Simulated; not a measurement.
# Which axis? Three views of CsAlF₄

CsAlF₄ in the hexagonal space group P6̄2m; a = 9.437 Å and c = 3.720 Å. Cell and atoms were relaxed with PBEsol.

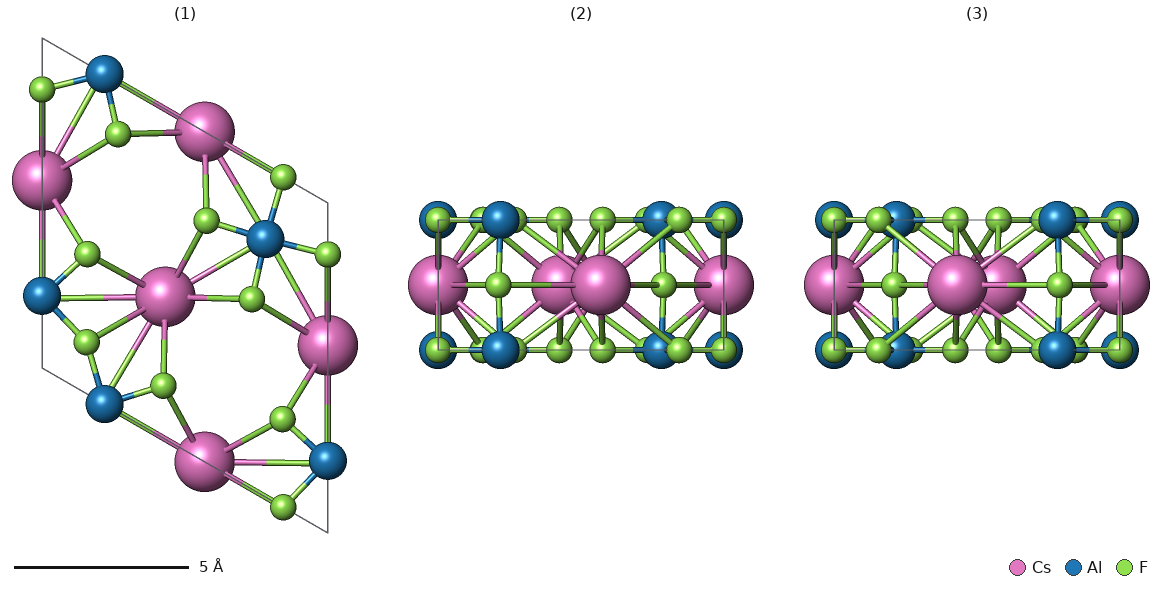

**Which panel looks down c?** Panel (1). Down c the outline of a hexagonal cell is a rhombus with angles of 60° and 120°, 9.44 Å on a side. The other two show rectangles of 8.17 by 3.72 Å, since a and b make an angle of 120° and so one of them is seen foreshortened.

Atoms that lie behind one another merge in such a view: the 42 balls drawn show at 26 places down a, 26 places down b and 25 places down c.

Whether CsAlF₄ takes this structure at room conditions isn't tested here.

Cost of the run (cell relaxation, PBEsol, CsAlF4, 18 atoms, k-mesh 4×4×7, cutoff 420 eV): 38 s of wall time on 4 threads of Arm Neoverse V2, shared host.
